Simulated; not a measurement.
## The vacancy V_O (site 2) in TiAl2O5 (Cmcm) at charge +1

Wanted: the geometry of V_O (site 2) at charge +1 in TiAl2O5 (Cmcm), and the states that it brings. We take a cell of 256 host atoms with 1 O taken out.

Calculated with an electronic-structure code; plane-wave PAW DFT, PBEsol; relaxation and single points of a defect supercell at fixed charge in a uniform background.

## Step 1: The structure

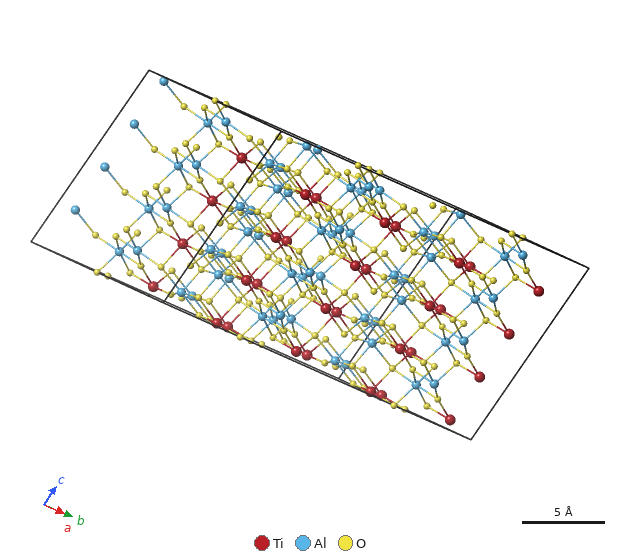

Start, viewed from a free direction; titanium red, aluminium blue, oxygen yellow. Bonds to atoms that aren't drawn are left out. Some periodic images of atoms are drawn too.

The cell holds 255 atoms: 32 Ti, 64 Al and 159 O. Its edges and angles: a = 13.438 Å, b = 20.586 Å, c = 20.061 Å, α = 82.8°, β = 49.5°, γ = 47.8°. It derives from TiAl2O5 (space group Cmcm). Nearest the centre at fractional (0.623, 0.405, 0.345): Al149 at 1.86 Å, Al23 at 1.86 Å, Al20 at 2.00 Å, Ti2 at 2.13 Å, O35 at 2.50 Å, O161 at 2.50 Å, O57 at 2.55 Å, O51 at 2.56 Å. The cell carries charge +1.

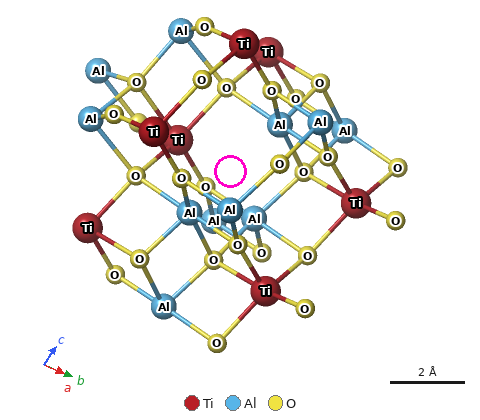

The atoms within 5 Å of the centre. A ring marks the centre wherever it is empty.

Screening for the image-charge correction: ε∞ = (4.04, 4.01, 4.42), ε0 = (10.47, 9.50, 23.16), computed on the host (DFPT, PBEsol).

The cell's shortest repeat is 13.4 Å.

Spin is on, and the cell's moment is fixed at 1 μB.

## Step 2: Relaxation, PBEsol

Random displacements of about 0.03 Å break the site symmetry at the start, so that the relaxation can reach a distorted minimum if there is one. Forces are taken at the zone centre alone. The cell holds 1 electron fewer than the neutral one, with a uniform background that keeps it neutral on the whole. The electron count is odd, so at least one spin is unpaired; this run locks the moment at 1 μB.

qp1_M1.relax_smeared/input.yaml

```yaml
crystal:
  lattice:
    - [0.0, 9.36046515, 9.64149484]
    - [3.60384469, 0.0, 9.64149484]
    - [3.60384469, 9.36046515, 0.0]
  atoms:
    - { symbol: Ti, position: [0.46744276, 0.78255724, 0.21744276] }
    - { symbol: Ti, position: [0.46744276, 0.78255724, 0.71744276] }
    - { symbol: Ti, position: [0.96744276, 0.28255724, 0.21744276] }
    - { symbol: Ti, position: [0.96744276, 0.28255724, 0.71744276] }
    - { symbol: Ti, position: [0.03255724, 0.71744276, 0.28255724] }
    - { symbol: Ti, position: [0.03255724, 0.71744276, 0.78255724] }
    - { symbol: Ti, position: [0.53255724, 0.21744276, 0.28255724] }
    - { symbol: Ti, position: [0.53255724, 0.21744276, 0.78255724] }
    - { symbol: Al, position: [0.29230634, 0.65154386, 0.34845614] }
    - { symbol: Al, position: [0.29230634, 0.65154386, 0.84845614] }
    - { symbol: Al, position: [0.79230634, 0.15154386, 0.34845614] }
    - { symbol: Al, position: [0.79230634, 0.15154386, 0.84845614] }
    - { symbol: Al, position: [0.20769366, 0.84845614, 0.15154386] }
    - { symbol: Al, position: [0.20769366, 0.84845614, 0.65154386] }
    - { symbol: Al, position: [0.70769366, 0.34845614, 0.15154386] }
    - { symbol: Al, position: [0.70769366, 0.34845614, 0.65154386] }
    - { symbol: Al, position: [0.09845614, 0.45769366, 0.04230634] }
    - { symbol: Al, position: [0.09845614, 0.45769366, 0.54230634] }
    - { symbol: Al, position: [0.59845614, 0.95769366, 0.04230634] }
    - { symbol: Al, position: [0.59845614, 0.95769366, 0.54230634] }
    - { symbol: Al, position: [0.40154386, 0.04230634, 0.45769366] }
    - { symbol: Al, position: [0.40154386, 0.04230634, 0.95769366] }
    - { symbol: Al, position: [0.90154386, 0.54230634, 0.45769366] }
    - { symbol: Al, position: [0.90154386, 0.54230634, 0.95769366] }
    - { symbol: O, position: [0.43954696, 0.62719637, 0.37280363] }
    - { symbol: O, position: [0.43954696, 0.62719637, 0.87280363] }
    - { symbol: O, position: [0.93954696, 0.12719637, 0.37280363] }
    - { symbol: O, position: [0.93954696, 0.12719637, 0.87280363] }
    - { symbol: O, position: [0.06045304, 0.87280363, 0.12719637] }
    - { symbol: O, position: [0.06045304, 0.87280363, 0.62719637] }
    - { symbol: O, position: [0.56045304, 0.37280363, 0.12719637] }
    - { symbol: O, position: [0.56045304, 0.37280363, 0.62719637] }
    - { symbol: O, position: [0.37719637, 0.18954696, 0.31045304] }
    - { symbol: O, position: [0.37719637, 0.18954696, 0.81045304] }
    - { symbol: O, position: [0.87719637, 0.68954696, 0.31045304] }
    - { symbol: O, position: [0.87719637, 0.68954696, 0.81045304] }
    - { symbol: O, position: [0.12280363, 0.31045304, 0.18954696] }
    - { symbol: O, position: [0.12280363, 0.31045304, 0.68954696] }
    - { symbol: O, position: [0.62280363, 0.81045304, 0.18954696] }
    - { symbol: O, position: [0.62280363, 0.81045304, 0.68954696] }
    - { symbol: O, position: [0.33114106, 0.78646233, 0.21353767] }
    - { symbol: O, position: [0.33114106, 0.78646233, 0.71353767] }
    - { symbol: O, position: [0.83114106, 0.28646233, 0.21353767] }
    - { symbol: O, position: [0.83114106, 0.28646233, 0.71353767] }
    - { symbol: O, position: [0.16885894, 0.71353767, 0.28646233] }
    - { symbol: O, position: [0.16885894, 0.71353767, 0.78646233] }
    - { symbol: O, position: [0.66885894, 0.21353767, 0.28646233] }
    - { symbol: O, position: [0.66885894, 0.21353767, 0.78646233] }
    - { symbol: O, position: [0.25710783, 0.99289217, 0.00710783] }
    - { symbol: O, position: [0.25710783, 0.99289217, 0.50710783] }
    - { symbol: O, position: [0.75710783, 0.49289217, 0.00710783] }
    - { symbol: O, position: [0.75710783, 0.49289217, 0.50710783] }
    - { symbol: O, position: [0.24289217, 0.50710783, 0.49289217] }
    - { symbol: O, position: [0.24289217, 0.50710783, 0.99289217] }
    - { symbol: O, position: [0.74289217, 0.00710783, 0.49289217] }
    - { symbol: O, position: [0.74289217, 0.00710783, 0.99289217] }
    - { symbol: O, position: [0.46353767, 0.91885894, 0.08114106] }
    - { symbol: O, position: [0.46353767, 0.91885894, 0.58114106] }
    - { symbol: O, position: [0.96353767, 0.41885894, 0.08114106] }
    - { symbol: O, position: [0.96353767, 0.41885894, 0.58114106] }
    - { symbol: O, position: [0.03646233, 0.58114106, 0.41885894] }
    - { symbol: O, position: [0.03646233, 0.58114106, 0.91885894] }
    - { symbol: O, position: [0.53646233, 0.08114106, 0.41885894] }
    - { symbol: O, position: [0.53646233, 0.08114106, 0.91885894] }
  supercell: [1, 2, 2]
  defects: [{ vacancy: 39 }]
total_charge: 1
basis:
  ecutwfc: 420
  xc_grid: 2
hamiltonian:
  xc: pbesol
kpoints:
  mp_grid: { grid: [1, 1, 1] }
magnetization:
  spin_polarized: true
  initial_magnetization: 1
  spin_locking: { lock_magnetization: hard }
scf:
  occupations: { method: fermi_dirac, width: 0.01 }
  max_iter: 80
output:
  forces: true
  charged_corrections: { epsilon: [4.04, 4.01, 4.42], static_epsilon: [10.47, 9.5, 23.16] }
relax:
  f_tol: 0.01
  max_steps: 80
  random_displacement: { amplitude: 0.03, seed: 7 }
checkpoint:
  write: "../qp1_M1.relax_smeared.run"
  compress: false
  write_wavefunctions: true
  write_every: 100000
```

Command:

```console
dft run input.yaml --threads 12 --pin off --max-ram 56524MiB --backend cuda --events-out ev --progress --plain --runs-dir out --max-vram 78GiB
```

Numbers of over 12 decimals in the logs are rounded to 6 here.

What it wrote:

```text
[... repeated set-up lines and file paths are left out, and long positions are rounded to six places ...]
Engine: dft, aarch64-unknown-linux-gnu
Pseudopotentials: kind: paw
Pseudopotential: Ti, paw, valence charge 12, recommended cutoff 420 eV (normal), Ti.paw
Pseudopotential: Al, paw, valence charge 3, recommended cutoff 420 eV (normal), Al.paw
Pseudopotential: O, paw, valence charge 6, recommended cutoff 420 eV (normal), O.paw
Functional definition: PBEsol
  exchange = pbesol_x
  correlation = pbesol_c
[...]
Crystal: 255 atoms, lattice volume = 2601.943 Å³
Basis set: ecut = 420 eV, 50855 PW (Γ), exchange–correlation on 180×288×270 points (8 copies of the dense FFT grid, shifted against one another)
Bands: 1020, of which v1, the nominal top of the filled ones, is band 765 counted from 1 (764 counted from 0)
Symmetry: 1 space group operations
k-points: 1
Non-local potential: Ti, projectors of the file, l = 0: 3, l = 1: 2, l = 2: 3, l = 3: 1
Non-local potential: Al, projectors of the file, l = 0: 2, l = 1: 2, l = 2: 1
Non-local potential: O, projectors of the file, l = 0: 2, l = 1: 2, l = 2: 1
PAW form: soft (Blöchl's): semilocal exchange-correlation on the pseudo side does not see the compensation charge
PAW frozen core: Ti, regenerated for the run's functional, and the local potential with it (the file was generated under x = pbe(κ = 0.804, μ = 0.219515), c = pbe(β = 0.066725))
PAW frozen core: Al, regenerated for the run's functional, and the local potential with it (the file was generated under x = pbe(κ = 0.804, μ = 0.219515), c = pbe(β = 0.066725))
PAW frozen core: O, regenerated for the run's functional, and the local potential with it (the file was generated under x = pbe(κ = 0.804, μ = 0.219515), c = pbe(β = 0.066725))
PAW one-centre angular grid: Ti, 590 points (default); XC on 64 Gauss nodes
PAW one-centre angular grid: Al, 110 points (default); XC on 64 Gauss nodes
PAW one-centre angular grid: O, 110 points (default); XC on 64 Gauss nodes
Initial density: superposition of atomic densities (chi_scale 0.1, normalization cell, long waves kept (reshape's long-wave potential 0.22 eV rms))
Starting moments: Σ|m| = 1 μB on 255 of 255 sites
Initial wavefunctions: pseudopotential atomic-orbital guess
[...]
Functional: x = pbesol(κ = 0.804, μ = 0.123457), c = pbesol(β = 0.046)
SCF iter   1: F=—  HF=-202373.703577 eV  |F-HF|=—  |Δ(HF+E_count)|=         —  Δρ=4.42e-2 (↑4.42e-2 ↓4.32e-2)  dr2=2.92e2  dr2_m=4.10e-1  M=1.000 μB ∫|m|=1.066 μB  β_m=0.30  ethr=3.10e-3  ⟨swp⟩=6.0  Hψ=8580  notcnv=0  defer=94
preconditioner: auto → Resta (q_TF=auto, 2.497 Å⁻¹)  ε∞=5.4  [insulator: Δε(μ)=0.206 eV  Ē_g=12.426 eV  σ=0.010 eV  W_gap=1.00  n_scr=680 (ndim 8)  ℏωp=26.0 eV  f_vac=0.000  D(μ)=0.01/eV (n_scr^D=0)  ε∞_Penn≈5.4]
spin=Collinear: Resta preconditioning applied to the charge; magnetization (m = ρ↑ − ρ↓) channel mixes plain (no charge-response kernel on spin).
SCF iter   2: F=—  HF=-202322.078227 eV  |F-HF|=—  |Δ(HF+E_count)|=    5.16e1  Δρ=2.69e-2 (↑2.68e-2 ↓2.69e-2)  dr2=1.02e2  dr2_m=6.86e-2  M=1.000 μB ∫|m|=1.049 μB  β_m=0.48  ethr=3.10e-3  ⟨swp⟩=2.0  Hψ=3834  notcnv=0  defer=490
[...]
SCF iter  14: F=-202293.161923 eV  HF=-202293.161922 eV  |F-HF|=3.96e-7  |Δ(HF+E_count)|=   1.88e-6  Δρ=3.24e-6 (↑3.24e-6 ↓3.03e-6)  dr2=1.24e-6  dr2_m=1.75e-8  M=1.000 μB ∫|m|=1.036 μB  ethr=1.64e-10  ⟨swp⟩=3.0  Hψ=5043  notcnv=0
SCF 1 converged in 14 iterations: F = -202293.161923 eV  dr2 = 1.24e-6
  greatest PAW one-centre occupation: 0.999 electrons in one spin orbital (limit 2), on the Ti atom at site 133 (counted from 0), in its partial waves of l = 0
relax step   1: F+E_penalty+E_count = -202293.16192275 eV  Δ(F+E_penalty+E_count) = +0.000e0 eV  max|allowed force component| = 2.664e0 eV/Å  Δτ_max = 0.0000 Å  (14 SCF iters, dr2 threshold 2.50e-6 eV, accepted)
[... the SCF cycles and remarks between the steps are left out from here to the last step ...]
relax step   2: F+E_penalty+E_count = -202295.46560209 eV  Δ(F+E_penalty+E_count) = -2.304e0 eV  max|allowed force component| = 1.146e0 eV/Å  Δτ_max = 0.0859 Å  (7 SCF iters, dr2 threshold 1.00e-4 eV, accepted)
relax step   3: F+E_penalty+E_count = -202296.46620832 eV  Δ(F+E_penalty+E_count) = -1.001e0 eV  max|allowed force component| = 2.151e-1 eV/Å  Δτ_max = 0.1240 Å  (7 SCF iters, dr2 threshold 8.21e-5 eV, accepted)
relax step   4: F+E_penalty+E_count = -202296.49124171 eV  Δ(F+E_penalty+E_count) = -2.503e-2 eV  max|allowed force component| = 6.325e-2 eV/Å  Δτ_max = 0.0219 Å  (7 SCF iters, dr2 threshold 2.89e-6 eV, accepted)
relax step   5: F+E_penalty+E_count = -202296.49280602 eV  Δ(F+E_penalty+E_count) = -1.564e-3 eV  max|allowed force component| = 2.025e-2 eV/Å  Δτ_max = 0.0058 Å  (8 SCF iters, dr2 threshold 2.50e-7 eV, accepted)
[...]
SCF 6 converged in 6 iterations: F = -202296.492967 eV  dr2 = 6.48e-8
relax step   6: F+E_penalty+E_count = -202296.49296673 eV  Δ(F+E_penalty+E_count) = -1.607e-4 eV  max|allowed force component| = 7.606e-3 eV/Å  Δτ_max = 0.0020 Å  (6 SCF iters, accepted)
[...]
SCF converged after 6 iterations
[...]
- { symbol: Ti, position: [0.532674, 0.608700, 0.641337] }
    - { symbol: Ti, position: [0.533101, 0.608785, 0.890883] }
    - { symbol: Al, position: [0.292293, 0.825625, 0.674292] }
    - { symbol: Al, position: [0.292470, 0.825716, 0.924435] }
    - { symbol: Al, position: [0.793637, 0.575130, 0.673496] }
    - { symbol: Al, position: [0.793782, 0.575717, 0.922789] }
    - { symbol: Al, position: [0.208195, 0.923793, 0.575779] }
    - { symbol: Al, position: [0.207240, 0.924232, 0.825908] }
    - { symbol: Al, position: [0.708002, 0.674185, 0.575571] }
    - { symbol: Al, position: [0.708813, 0.674323, 0.824685] }
    - { symbol: Al, position: [0.099127, 0.728737, 0.521243] }
    - { symbol: Al, position: [0.098637, 0.728985, 0.771232] }
    - { symbol: Al, position: [0.598980, 0.978363, 0.521395] }
    - { symbol: Al, position: [0.597853, 0.979192, 0.770950] }
    - { symbol: Al, position: [0.401235, 0.521239, 0.729043] }
    - { symbol: Al, position: [0.401382, 0.521438, 0.978808] }
    - { symbol: Al, position: [0.898387, 0.773119, 0.730643] }
    - { symbol: Al, position: [0.901438, 0.771342, 0.978804] }
    - { symbol: O, position: [0.439963, 0.813403, 0.686411] }
    - { symbol: O, position: [0.439419, 0.813713, 0.936437] }
    - { symbol: O, position: [0.945217, 0.562195, 0.683761] }
    - { symbol: O, position: [0.938644, 0.564104, 0.936321] }
    - { symbol: O, position: [0.061631, 0.934894, 0.563083] }
    - { symbol: O, position: [0.060317, 0.936420, 0.813721] }
    - { symbol: O, position: [0.560479, 0.686299, 0.563599] }
    - { symbol: O, position: [0.563174, 0.686011, 0.812286] }
    - { symbol: O, position: [0.377247, 0.594609, 0.654882] }
    - { symbol: O, position: [0.377233, 0.595027, 0.905147] }
    - { symbol: O, position: [0.876131, 0.845915, 0.655244] }
    - { symbol: O, position: [0.877322, 0.844766, 0.905377] }
    - { symbol: O, position: [0.118072, 0.658778, 0.597391] }
    - { symbol: O, position: [0.122861, 0.655228, 0.844671] }
    - { symbol: O, position: [0.624141, 0.904719, 0.594570] }
    - { symbol: O, position: [0.622085, 0.905378, 0.844769] }
    - { symbol: O, position: [0.331049, 0.893163, 0.607022] }
    - { symbol: O, position: [0.330668, 0.893361, 0.856788] }
    - { symbol: O, position: [0.835493, 0.641492, 0.604770] }
    - { symbol: O, position: [0.832640, 0.642995, 0.855569] }
    - { symbol: O, position: [0.170601, 0.855713, 0.642343] }
    - { symbol: O, position: [0.168868, 0.856698, 0.893447] }
    - { symbol: O, position: [0.669871, 0.606518, 0.642757] }
    - { symbol: O, position: [0.671347, 0.606060, 0.891533] }
    - { symbol: O, position: [0.257017, 0.996124, 0.504022] }
    - { symbol: O, position: [0.257271, 0.996567, 0.753578] }
    - { symbol: O, position: [0.757990, 0.746048, 0.503387] }
    - { symbol: O, position: [0.756817, 0.746207, 0.753012] }
    - { symbol: O, position: [0.243058, 0.753381, 0.746459] }
    - { symbol: O, position: [0.243683, 0.754138, 0.996006] }
    - { symbol: O, position: [0.743474, 0.503475, 0.746028] }
    - { symbol: O, position: [0.742616, 0.504447, 0.995075] }
    - { symbol: O, position: [0.464417, 0.958863, 0.540487] }
    - { symbol: O, position: [0.463197, 0.959496, 0.790652] }
    - { symbol: O, position: [0.966413, 0.708514, 0.539699] }
    - { symbol: O, position: [0.962756, 0.710069, 0.790900] }
    - { symbol: O, position: [0.034586, 0.791702, 0.710412] }
    - { symbol: O, position: [0.036398, 0.790608, 0.959525] }
    - { symbol: O, position: [0.536819, 0.540412, 0.709220] }
    - { symbol: O, position: [0.537084, 0.540508, 0.958849] }
```

Wall time 24 s (1 × NVIDIA GB200 with 12 threads of Arm Neoverse V2, shared host); peak memory 4.5 GiB; 72 s of CPU time.

Step by step:

```csv
step,energy less that of the first step (eV),largest force component (eV/Å)
1,0.0000,2.6635
2,-2.3037,1.1464
3,-3.3043,0.2151
4,-3.3293,0.0632
5,-3.3309,0.0202
6,-3.3310,0.0076
```

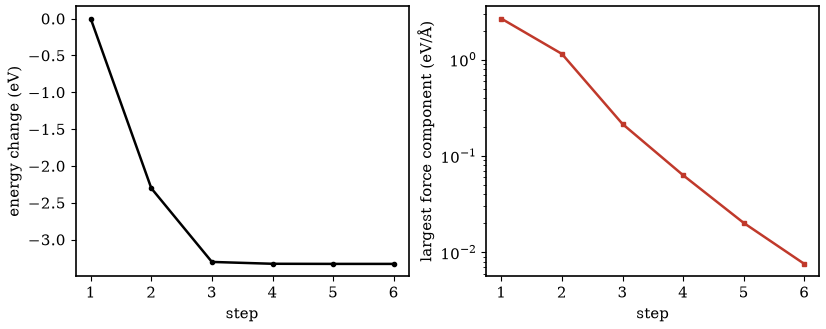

Energy and largest force along the relaxation.

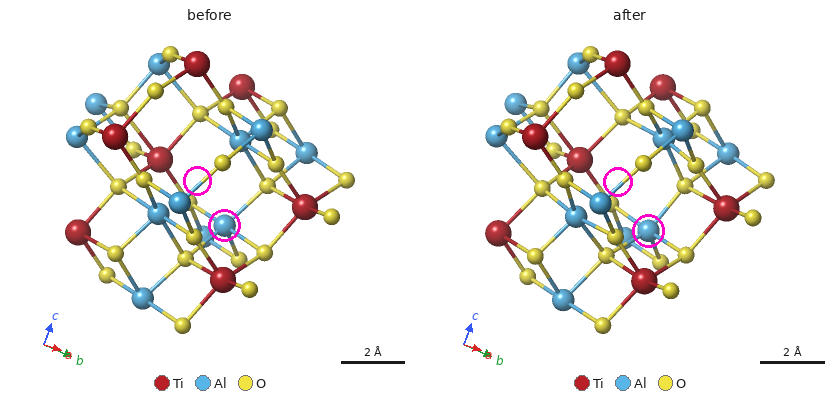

Before and after: the atoms that start within 5 Å of the centre. Al20, which moves most, is ringed if it is among them. A ring with no atom in it marks the empty centre.

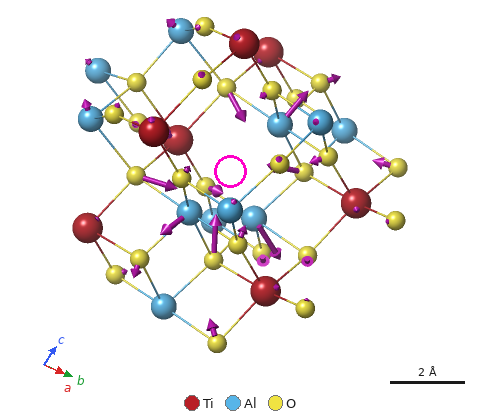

Displacements in the relaxation from the typed sites near the centre, exaggerated, the mean shift taken out; the longest in the cell stands for 0.17 Å. A ring marks the centre wherever it is empty.

The atoms that moved most (Å, from the sites as typed, ahead of the random displacement, the mean shift of all atoms taken out):

```csv
atom,dx,dy,dz,length
Al20,0.000,-0.111,0.124,0.166
O161,-0.085,0.074,-0.083,0.140
O35,0.085,0.074,-0.083,0.140
O51,0.047,0.032,0.115,0.128
O112,-0.047,0.032,0.115,0.128
Al149,0.113,0.036,-0.008,0.119
Al23,-0.113,0.035,-0.008,0.119
O57,0.000,0.061,0.053,0.080
```

The largest force component ends at 0.0076 eV/Å, within the tolerance of 0.01 eV/Å. The energy fell by 3.33 eV, counted from the randomly displaced start.

The atoms nearest to the centre after the run:

```csv
atom,distance (Å)
Al23,1.974
Al149,1.977
Al20,2.158
Ti2,2.178
O35,2.364
O161,2.365
O51,2.444
O112,2.446
O57,2.482
```

(Continued in part 2 of 2.)

[Logs are printed without paths, hosts, clocks, repeated set-up lines and the standing remarks that a program may print on its own settings, such as how far it seeks lower states.]

[Hosts, paths, dates, database ids (printed as entryN), source tags and the programs' standing remarks are cut or masked in the printed files.]

[A defect's name tells the site on which it was built; relaxed atoms can leave that site.]

[For some hosts the program warned that the k-mesh of the response run may be too coarse for force constants and the static dielectric constant; such warnings are not shown here.]
